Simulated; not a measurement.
# TaBe12: one candidate structure

Where does TaBe12 go from the start given, structure listed in a database for this formula (I4/mmm, No. 139)?

Program: an electronic-structure code. Level of theory: DFT PBE, scalar-relativistic, plane waves, PAW. These are calculated values, not measurements.

## 1. The system as given

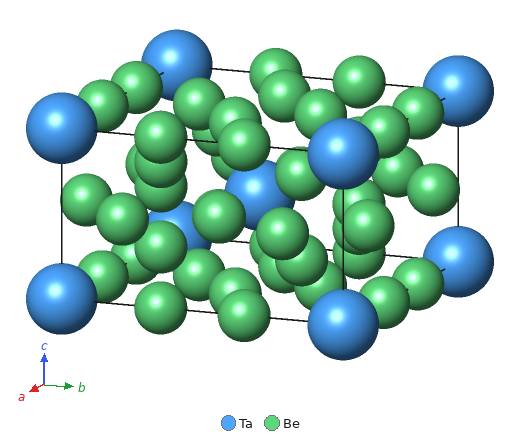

The starting structure, seen slightly off an axis (tantalum blue, beryllium green). Atoms on the faces are drawn again on the opposite ones. The cell drawn here is the conventional one.

As a file:

```cif
data_structure
_symmetry_space_group_name_H-M 'I4/mmm'
_symmetry_Int_Tables_number 139
_cell_length_a 7.3063
_cell_length_b 7.3063
_cell_length_c 4.2085
_cell_angle_alpha 90.000
_cell_angle_beta 90.000
_cell_angle_gamma 90.000
_cell_volume 224.66
loop_
_atom_site_label
_atom_site_type_symbol
_atom_site_symmetry_multiplicity
_atom_site_Wyckoff_symbol
_atom_site_fract_x
_atom_site_fract_y
_atom_site_fract_z
_atom_site_occupancy
Ta1 Ta 2 a 0.00000 0.00000 0.00000 1
Be1 Be 8 i 0.14820 0.50000 0.50000 1
Be2 Be 8 f 0.75000 0.75000 0.75000 1
Be3 Be 8 j 0.71532 0.50000 0.00000 1
```

## 2. A first look at the start

Contents of input.yaml:

```yaml
crystal:
  lattice:
    - [-3.6531698188, 3.6531698188, 2.1042365008]
    - [3.6531698188, -3.6531698188, 2.1042365008]
    - [3.6531698188, 3.6531698188, -2.1042365008]
  atoms:
    - { symbol: Ta, position: [0.0, 0.0, 0.0] }
    - { symbol: Be, position: [0.0, 0.64820009, 0.64820009] }
    - { symbol: Be, position: [0.5, 0.5, 0.5] }
    - { symbol: Be, position: [0.35179991, 0.0, 0.35179991] }
    - { symbol: Be, position: [0.5, 0.71532261, 0.21532261] }
    - { symbol: Be, position: [0.0, 0.35179991, 0.35179991] }
    - { symbol: Be, position: [0.0, 0.5, 0.0] }
    - { symbol: Be, position: [0.64820009, 0.0, 0.64820009] }
    - { symbol: Be, position: [0.71532261, 0.5, 0.21532261] }
    - { symbol: Be, position: [0.5, 0.28467739, 0.78467739] }
    - { symbol: Be, position: [0.5, 0.0, 0.0] }
    - { symbol: Be, position: [0.28467739, 0.5, 0.78467739] }
    - { symbol: Be, position: [0.0, 0.0, 0.5] }
basis:
  ecutwfc: 420
kpoints:
  mp_grid: { grid: [6, 6, 6] }
hamiltonian:
  xc: pbe
scf:
  occupations: { method: gaussian, width: 0.1 }
  lower_state_search: "off"
output:
  forces: true
  stress: true
  eigenvalues: true
```

On the command line:

```bash
> dft run input.yaml --threads 1 --pin off --max-ram 2560MiB --backend cpu --events-out ev --progress --plain --runs-dir out
```

The log of the run:

```text
Warning: RAYON_NUM_THREADS=1 ignored (pool sized by the plan → 1); use --threads N
Engine: dft, x86_64-unknown-linux-gnu
Pseudopotentials: kind: paw
Pseudopotential: Ta, paw, valence charge 13, recommended cutoff 420 eV (normal), Ta.paw
Pseudopotential: Be, paw, valence charge 2, recommended cutoff 420 eV (normal), Be.paw
Functional definition: PBE
  parameter kappa = 0.804
  parameter beta = 0.06672455060314922
  exchange = pbe_x(kappa = kappa, mu = beta*pi^2/3)
  correlation = pbe_c(beta = beta)
Crystal: 13 atoms, lattice volume = 112.330 Å³
Basis set: ecut = 420 eV, 2239 PW (Γ), exchange–correlation on 80×80×80 points (8 copies of the dense FFT grid, shifted against one another)
Bands: 32, of which v1, the nominal top of the filled ones, is band 19 counted from 1 (18 counted from 0)
Symmetry: 16 space group operations
Space group: I4/mmm (ITA 139), of the structure as read, at distance tolerance 4.8e-5 Å
k-points: 30 of 216
Non-local potential: Ta, projectors of the file, l = 0: 3, l = 1: 2, l = 2: 2, l = 3: 1
Non-local potential: Be, projectors of the file, l = 0: 2, l = 1: 2, l = 2: 1
PAW form: soft (Blöchl's): semilocal exchange-correlation on the pseudo side does not see the compensation charge
PAW one-centre angular grid: Ta, 590 points (default); XC on 64 Gauss nodes
PAW one-centre angular grid: Be, 110 points (default); XC on 64 Gauss nodes
Initial density: superposition of atomic densities (neutral atoms: chi_scale 0, normalization atom), corrected by the library's trained network
Initial wavefunctions: pseudopotential atomic-orbital guess
Functional: x = pbe(κ = 0.804, μ = 0.2195149727645171), c = pbe(β = 0.06672455060314922)
SCF iter   1: F=—  HF=-11047.204545 eV  |F-HF|=—  |Δ(HF+E_count)|=         —  Δρ=3.23e-3  dr2=1.09e-2  ethr=1.77e-3  ⟨swp⟩=8.0  Hψ=5853  notcnv=0  defer=23
preconditioner: auto → Kerker (q_TF=auto, 2.267 Å⁻¹)  [metal: Δε(μ)=0.017 eV  Ē_g=8.639 eV  σ=0.100 eV  W_gap=0.10  n_scr=16 (ndim 8)  ℏωp=18.9 eV  f_vac=0.000  D(μ)=4.19/eV (n_scr^D=36)]
SCF iter   2: F=—  HF=-11047.201910 eV  |F-HF|=—  |Δ(HF+E_count)|=   2.63e-3  Δρ=1.87e-3  dr2=3.91e-3  ethr=2.95e-5  ⟨swp⟩=1.1  Hψ=1204  notcnv=0  defer=31
SCF iter   3: F=—  HF=-11047.200910 eV  |F-HF|=—  |Δ(HF+E_count)|=   1.00e-3  Δρ=2.51e-4  dr2=1.66e-4  ethr=1.06e-5  ⟨swp⟩=2.7  Hψ=1318  notcnv=0  defer=31
SCF iter   4: F=—  HF=-11047.200882 eV  |F-HF|=—  |Δ(HF+E_count)|=   2.79e-5  Δρ=8.09e-5  dr2=6.21e-6  ethr=4.49e-7  ⟨swp⟩=2.2  Hψ=978  notcnv=0  defer=31
SCF iter   5: F=—  HF=-11047.200751 eV  |F-HF|=—  |Δ(HF+E_count)|=   1.31e-4  Δρ=1.87e-5  dr2=6.08e-7  ethr=1.68e-8  ⟨swp⟩=2.0  Hψ=1002  notcnv=0  defer=31
SCF iter   6: F=-11047.200751 eV  HF=-11047.200751 eV  |F-HF|=6.42e-8  |Δ(HF+E_count)|=   8.84e-8  Δρ=4.72e-6  dr2=7.29e-8  ethr=2.70e-10  ⟨swp⟩=9.4  Hψ=4375  notcnv=0
SCF 1 converged in 6 iterations: F = -11047.200751 eV  dr2 = 7.29e-8
SCF converged after 6 iterations
Free energy (F): -11047.200751 eV
Harris-Foulkes:  -11047.200751 eV  (|F-HF|=6.42e-8)
Internal energy: -11047.179993 eV  (E = F + TS)
E sigma→0 (E₀):  -11047.190372 eV
Entropy (-TS):   -0.020757 eV (-1.597 meV/atom)
Fermi energy:    9.412342 eV
--- Per-component energies (eV) ---
  E_band       = -113.690204
  E_kinetic    = 618.382550
  E_local      = -1045.374859  (includes V_loc(G=0)·N_el)
  E_nonlocal   = 68.949307
  E_hartree    = 415.019672
  E_xc         = -456.742372
  E_vxc        = -454.847431  (∫ρ·V_xc dr)
  E_paw        = -9112.024653  (= ΣΔE_a)
  E_vpaw       = -130.848570  (= ΣTr[D̂ρ^β])
  E_aug_tail   = 0.000128  (compensation charges beyond the density's cutoff)
  E_ewald      = -1535.389766
  E_smearing   = -0.020757  (= −TS)
  E_closure    = 0.000000  (closes the sum)
  Σ components = -11047.200751   (vs F -11047.200751, Δ=0.00e0)
--- Forces (eV/Å), atoms counted from 1 ---
  atom   1  Ta    -0.00000000     0.00000000     0.00000000
  atom   2  Be    -0.01639528     0.00000000     0.00000000
  atom   3  Be     0.00000000     0.00000000    -0.00000000
  atom   4  Be     0.00000000     0.01639528     0.00000000
  atom   5  Be     0.06633868     0.00000000     0.00000000
  atom   6  Be     0.01639528     0.00000000     0.00000000
  atom   7  Be     0.00000000    -0.00000000     0.00000000
  atom   8  Be     0.00000000    -0.01639528    -0.00000000
  atom   9  Be     0.00000000     0.06633868    -0.00000000
  atom  10  Be    -0.06633868    -0.00000000    -0.00000000
  atom  11  Be     0.00000000    -0.00000000    -0.00000000
  atom  12  Be     0.00000000    -0.06633868     0.00000000
  atom  13  Be     0.00000000     0.00000000     0.00000000
  max |Σ_I F_I| component: 1.73e-17 eV/Å
--- Stress (GPa, compression-positive) ---
        0.045418       0.000000       0.000000
        0.000000       0.045418       0.000000
        0.000000       0.000000      -0.322186
  P = ⅓ Tr σ = -0.0771 GPa (-0.771 kbar)
--- Band table (eV; the first three rows and the last of 30) ---
  k-point 0: bands = ["-58.1883", "-24.7428", "-24.7428", "-24.6959", "-1.0527", "2.4111", "3.4508", "3.4508", "3.5688", "6.0080", "6.0080", "6.2502", "6.6135", "6.6135", "6.7676", "6.8671", "6.8671", "6.9450", "8.0946", "9.3035", "11.4326", "12.3892", "12.8417", "12.8417", "15.0354", "15.1504", "15.5776", "15.6839", "16.0270", "16.0270", "16.0738", "16.6570"]
  k-point 1: bands = ["-58.1883", "-24.7428", "-24.7428", "-24.6959", "-0.9237", "1.8686", "3.0828", "3.4983", "4.7037", "5.5151", "5.5618", "5.7698", "6.4927", "6.6231", "6.6776", "7.3335", "7.4041", "7.7724", "7.9546", "9.4262", "11.4096", "12.3203", "13.0111", "13.0686", "13.9752", "14.4636", "15.5712", "15.5995", "15.8685", "15.9713", "16.1762", "16.9123"]
  k-point 2: bands = ["-58.1883", "-24.7428", "-24.7428", "-24.6958", "-0.5418", "0.9094", "3.3921", "3.6222", "4.7045", "4.9813", "5.3914", "5.9009", "6.1540", "6.5641", "6.8579", "7.6347", "8.1741", "8.4127", "8.7202", "9.7251", "10.9199", "11.1384", "13.0003", "13.5837", "13.7593", "14.6669", "14.8057", "14.8382", "15.4002", "15.6379", "16.3958", "17.4267"]
  k-point 29: bands = ["-58.1883", "-24.7427", "-24.7427", "-24.6958", "0.8987", "1.1833", "1.1833", "1.4488", "5.1037", "5.2893", "6.0234", "6.6445", "6.8210", "6.8210", "7.2326", "7.5505", "7.5515", "10.2149", "10.2149", "11.8052", "11.8052", "12.2508", "12.2508", "12.3751", "12.6631", "13.0606", "13.2606", "13.4854", "13.5242", "13.5242", "15.3474", "16.5378"]
```

Run time: 6.1 s. Hardware: 1 thread of Intel Xeon Platinum 8488C (Sapphire Rapids), shared host; peak memory 0.44 GiB.

The probe gives pressure -0.1 GPa, largest force 0.07 eV/Å, gap on this mesh none (metal). By this gap the next run takes a mesh of 10×10×10.

(Continued in part 2 of 2.)
